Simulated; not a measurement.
# H_S in CdS (P6_3mc): charge-transition levels and formation energies, part 2 of 2

Wanted: the transition levels of a hydrogen on a lattice site in CdS (P6_3mc), from a cell of 72 host atoms with 1 S taken out and 1 H put in.

Place-levels on r2SCAN runs: charge-transition levels and formation energies with image-charge correction and potential alignment at the atomic sites; PAW set soft_1.

So far. Step 3 (place-levels, r2SCAN): Under r2SCAN the gap is 1.63 eV, (+2/+1) 0.00 (with band filling), (+1/0) 2.10 (outside the gap), (0/−1) 1.45 eV.

## 4. Effect of the sampling

The relaxations' own energies give the levels at their sampling, for comparison.

levels.relax_mesh.yaml reads:

```yaml
host:
  run: host.relax.run
states: [qm1.relax.run, q0_M1.relax.run, qp1.relax.run, qp2_M1.relax.run]
chemical_potentials:
  S:
    energy: -905.804739
    dataset: "<sha256 of the dataset>"
  H:
    energy: -15.945394
    dataset: "<sha256 of the dataset>"
```

Run with:

```console
> dft place-levels levels.relax_mesh.yaml -- --threads 32 --pin off --max-ram 56524MiB --backend cuda --max-vram 78GiB
```

The log of the run:

```text
(+2/+1) 0.000 eV beneath the valence edge (-0.480 eV without the band-filling correction), in the valence band
(+1/0) 2.105 eV above the valence edge, in the conduction band; not on the lower envelope
[...]
formation energy of charge +2: +1.735 eV with the Fermi level at the valence edge
formation energy of charge +1: +1.734 eV with the Fermi level at the valence edge
formation energy of charge 0: +3.839 eV with the Fermi level at the valence edge
formation energy of charge -1: +5.242 eV with the Fermi level at the valence edge
  edges by r2scan, gap 1.632 eV; the host is sampled to repeats of 18.42 Å
[... the lines on each state left out ...]
```

Wall time 0.14 s (32 threads of Arm Neoverse V2, shared host).

Levels between neighbouring charges, in eV above the valence top:

```tsv
	gap (eV)	(+2/+1)	(+1/0)	(0/−1)
one point at (¼, ¼, ¼)	1.63	0.00	2.10	1.40
a 2×2×2 shifted mesh	1.63	0.00	2.10	1.45
```

Going from one point at (¼, ¼, ¼) to a 2×2×2 shifted mesh moves the levels that carry no band-filling term by up to 0.05 eV and formation energies against the elements by up to 0.06 eV; band-filling terms, which differ between samplings, are in these energies.

## 5. place-levels, PBEsol

PBEsol on the same structure is run to see how far the result rests on the functional, though not on the errors that semilocal functionals share; the sampling changes too, to one point at (¼, ¼, ¼), so differences hold both changes.

qm1.pbesol/input.yaml reads:

```yaml
crystal:
  checkpoint: "../qm1.relax.run"
  host: checkpoint
total_charge: -1
basis:
  ecutwfc: 420
  xc_grid: 2
hamiltonian:
  xc: pbesol
  pseudopotentials: { kind: paw, paw: { folder: soft_1 }, xc_functional: pbe }
kpoints:
  mp_grid: { grid: [1, 1, 1], shift: [0.25, 0.25, 0.25] }
scf:
  occupations: { method: fermi_dirac, width: 0.01 }
  max_iter: 60
output:
  forces: true
  eigenvalues: true
  charged_corrections:
    epsilon: [6.29, 6.29, 6.38]
    static_epsilon: [9.82, 9.82, 10.49]
    defect_position: [0.555556, 0.444444, 0.438447]
checkpoint:
  write: "../qm1.pbesol.run"
  compress: false
  write_wavefunctions: false
  write_every: 100000
```

Wall time 2.2 s (1 × NVIDIA GB200 with 32 threads); peak memory 1.5 GiB.

levels.pbesol.yaml reads:

```yaml
host:
  run: host.pbesol.run
states: [qm1.pbesol.run, q0_M1.pbesol.run, qp1.pbesol.run, qp2_M1.pbesol.run]
geometry_from:
  qm1.pbesol.run: qm1.relax.run
  q0_M1.pbesol.run: q0_M1.relax.run
  qp1.pbesol.run: qp1.relax.run
  qp2_M1.pbesol.run: qp2_M1.relax.run
  host.pbesol.run: host.relax.run
chemical_potentials:
  S:
    energy: -884.879195
    dataset: "<sha256 of the dataset>"
  H:
    energy: -15.609228
    dataset: "<sha256 of the dataset>"
```

Run with:

```console
> dft place-levels levels.pbesol.yaml -- --threads 32 --pin off --max-ram 56524MiB --backend cuda --max-vram 78GiB
```

The log of the run:

```text
[...]
(+1/0) 2.003 eV above the valence edge, in the conduction band; not on the lower envelope
(0/-1) 1.214 eV above the valence edge, in the conduction band; not on the lower envelope
[...]
formation energy of charge +2: +1.671 eV with the Fermi level at the valence edge
formation energy of charge +1: +1.671 eV with the Fermi level at the valence edge
formation energy of charge 0: +3.674 eV with the Fermi level at the valence edge
formation energy of charge -1: +4.889 eV with the Fermi level at the valence edge
  edges by pbesol, gap 1.036 eV; the host is sampled to repeats of 18.42 Å
[... the lines on each state left out ...]
```

Wall time 0.23 s (32 threads).

Under PBEsol the gap is 1.04 eV, (+2/+1) 0.00 (with band filling), (+1/0) 2.00 (outside the gap), (0/−1) 1.21 (outside the gap) eV.

## 6. Cost and result

Levels between neighbouring charges, in eV above each run's own valence top:

```tsv
	gap (eV)	(+2/+1)	(+1/0)	(0/−1)	GPU time a state at this stage (restarts are quicker than cold starts)
r2SCAN, 2×2×2 shifted mesh	1.63	0.00	2.10	1.45	15 s
PBEsol on r2SCAN structures, (¼, ¼, ¼)	1.04	0.00	2.00	1.21	2.3 s
```

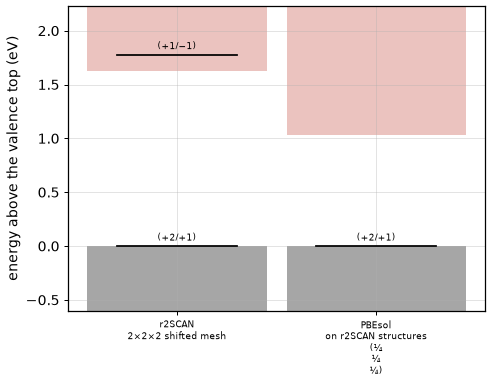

Levels between stable charges at each rung, each against its own band edges (shaded).

## 7. What came out

```yaml
gap_of_the_host: 1.63 eV (r2SCAN)
level_plus_2_plus_1: 0.00 eV above the valence top (-0.41 eV above the valence top without the band-filling term)
level_plus_1_over_0: 2.10 eV above the valence top, past the conduction bottom, not a change between lowest states
level_0_minus_1: 1.45 eV above the valence top, not a change between lowest states
lowest_of_the_charges_placed_just_above_the_valence_top_0p02_ev: +1
lowest_of_the_charges_placed_just_below_the_conduction_bottom_0p02_ev: +1
lowest_formation_energy_at_mid_gap_of_the_charges_run_cd_rich: 0.87 eV
lowest_formation_energy_at_mid_gap_of_the_charges_run_s_rich: 2.48 eV
```

**Reading.** Of the charges placed (−1, 0, +1 and +2), +1 is the lowest from 0.02 eV above the valence top to 0.02 eV below the conduction bottom, a gap of 1.63 eV. States placed: +2 at 1 μB; +1 at 0 μB; 0 at 1 μB; −1 at 0 μB. Other spin states or structures, where not listed, weren't placed. The program finds carriers beyond a band edge of the host and adds a band-filling term at charge +2 (-0.41 eV); steps to such a charge show no bound level, and a defect level inside a band would be read the same way. At charge −1 and 0 the atom put in ends up to 1.6 Å from its starting place, so the name tells the start alone and the levels can join different sites. H is taken at its element; compounds, which aren't counted here, bound the chemical potentials and would shift these formation energies. Going from one point at (¼, ¼, ¼) to a 2×2×2 shifted mesh moves the levels that carry no band-filling term by up to 0.05 eV and formation energies against the elements by up to 0.06 eV; band-filling terms, which differ between samplings, are in these energies. What this leaves open: r2SCAN makes the gap too small and tends to spread out bound carriers; spin–orbit coupling, which can matter with heavy atoms, is left out.

[Logs are printed without paths, hosts, clocks, repeated set-up lines and the standing remarks that a program may print on its own settings, such as how far it seeks lower states.]

[Hosts, paths, dates, database ids (printed as entryN), source tags and the programs' standing remarks are cut or masked in the printed files.]

[Where a table of states has a column of steps, it counts the stored structures, which are thinned; the runs took as many ionic steps or more.]

[A defect's name tells the site on which it was built; relaxed atoms can leave that site.]

[For some hosts the program warned that the k-mesh of the response run may be too coarse for force constants and the static dielectric constant; such warnings are not shown here.]
